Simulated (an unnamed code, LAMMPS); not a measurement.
## Amorphous SiO1.7 (154 atoms): a reference run and its variants

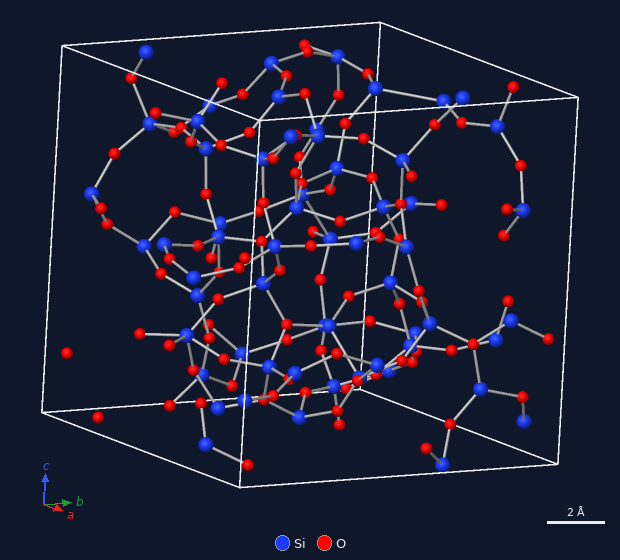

The cell (silicon blue, oxygen red). Bonds to atoms that aren't drawn are left out. Some periodic images of atoms are drawn too.

Density of this cell: 2.22 g/cm³. The cell holds 154 atoms: 57 Si and 97 O. Cell: a = 13.312 Å, b = 13.312 Å, c = 13.312 Å, α = 90.0°, β = 90.0°, γ = 90.0°. 154 atoms (57 Si, 97 O) placed at random at 2.22 g/cm³, melted at 5000 K for 10 ps at fixed volume with the Tersoff Si-O potential (Munetoh et al., Comput. Mater. Sci. 39, 334 (2007)). Quenched from 5000 K to 100 K at 100 K/ps and fixed volume, held 5 ps.

Geometry: as in the input.

Reference run: Kohn-Sham DFT, PBE, PAW (set soft_2), plane waves (unnamed code), cutoff 420 eV, Γ point, fermi-dirac smearing of 0.025 eV.

- r.m.s. force component: 1.374 eV/Å
- pressure: 2.713 GPa
- spacing of highest filled and lowest empty level: 0.0542 eV
- SCF cycles: 26
- time: 1.7 min on 4 threads of Arm Neoverse V2, shared host

Q: Estimate how much each variant changes the results, and its time and memory.
- own harder PAW set (930 eV)
- k-mesh 2×2×2
- cutoff 350 eV
- support functions medium
- functional r2SCAN (500 eV)
- functional LDA
- functional PBEsol
- r2SCAN+rVV10 (500 eV)
- basis.ecutwfc = "33.1 Ry" and scf.convergence.dr2_threshold = 1e-11

Differences are against the plane-wave reference (Kohn-Sham DFT, PBE, PAW (set soft_2), plane waves), whose r.m.s. force component is 1.37 eV/Å. Energies are set beside the reference only for runs with its functional, potentials and electron count. The program adds a Pulay correction for the finite basis to its stress, so pressure follows the cutoff otherwise than in a code without one. Times are for 4 threads of Arm Neoverse V2, shared host. The reference's time includes grids, which some other runs skip.

```
                                                                run  Δ force, r.m.s. (meV/Å)  share of r.m.s. force (%)  Δ energy (meV/atom)  Δ pressure (GPa)  cycles     time  host memory (GiB)
                                                          reference                        -                          -                    -                 -      26  1.7 min                3.4
                                        own harder PAW set (930 eV)                     8.59                      0.625                    -            0.0042      27  5.4 min                 10
                                                       k-mesh 2×2×2                     43.0                       3.13               -0.073           -0.0793      27   17 min                 12
                                                      cutoff 350 eV                     7.09                      0.516                 55.0           -0.0442      25     74 s                2.8
                                           support functions medium                    0.624                     0.0454                -4.61            0.0011      18  6.5 min                7.5
                                         functional r2SCAN (500 eV)                      165                       12.0                    -             -4.69      24  3.4 min                6.7
                                                     functional LDA                      160                       11.7                    -             -5.83      26     91 s                3.1
                                                  functional PBEsol                     64.9                       4.72                    -             -2.47      26     93 s                3.4
                                              r2SCAN+rVV10 (500 eV)                      157                       11.4                    -             -5.29      24  9.4 min                9.6
basis.ecutwfc = "33.1 Ry" and scf.convergence.dr2_threshold = 1e-11                    0.518                     0.0377                -2.45            0.0083      37  2.4 min                3.7
```

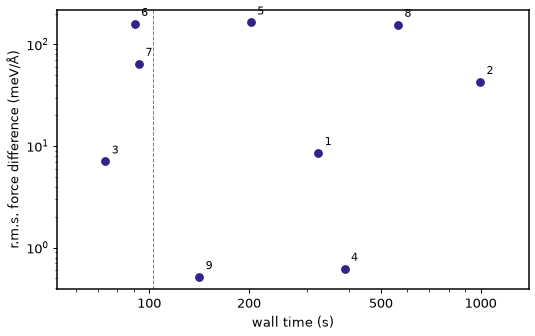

Force difference from the reference against wall time; the dashed line marks the reference's time. Points: 1 own harder PAW set (930 eV); 2 k-mesh 2×2×2; 3 cutoff 350 eV; 4 support functions medium; 5 functional r2SCAN (500 eV); 6 functional LDA; 7 functional PBEsol; 8 r2SCAN+rVV10 (500 eV); 9 basis.ecutwfc = "33.1 Ry" and scf.convergence.dr2_threshold = 1e-11.

Among the changes of functional, dispersion, potentials or spin set against this reference, functional r2SCAN (500 eV) moves the forces most, by 165 meV/Å r.m.s. (12 %). Among numerical settings the force difference runs from 0.52 meV/Å (basis.ecutwfc = "33.1 Ry" and scf.convergence.dr2_threshold = 1e-11) to 43 meV/Å (k-mesh 2×2×2). The tighter setting k-mesh 2×2×2 moves forces by 3.1 %, so the reference isn't converged in that respect. At 154 atoms the run with support functions medium takes roughly 3.8 times the time of plane waves (whose run also made extra analyses, so the like-for-like ratio is larger), in 18 SCF cycles against 26. In energy the support functions at preset levels lie below plane waves at 420 eV. Their grid holds more waves than that cutoff, so part of the difference is likely the reference's own basis error. 

[Logs are printed without paths, hosts, clocks, repeated set-up lines and the standing remarks that a program may print on its own settings, such as how far it seeks lower states.]

[Hosts, paths, dates, database ids (printed as entryN), source tags and the programs' standing remarks are cut or masked in the printed files.]
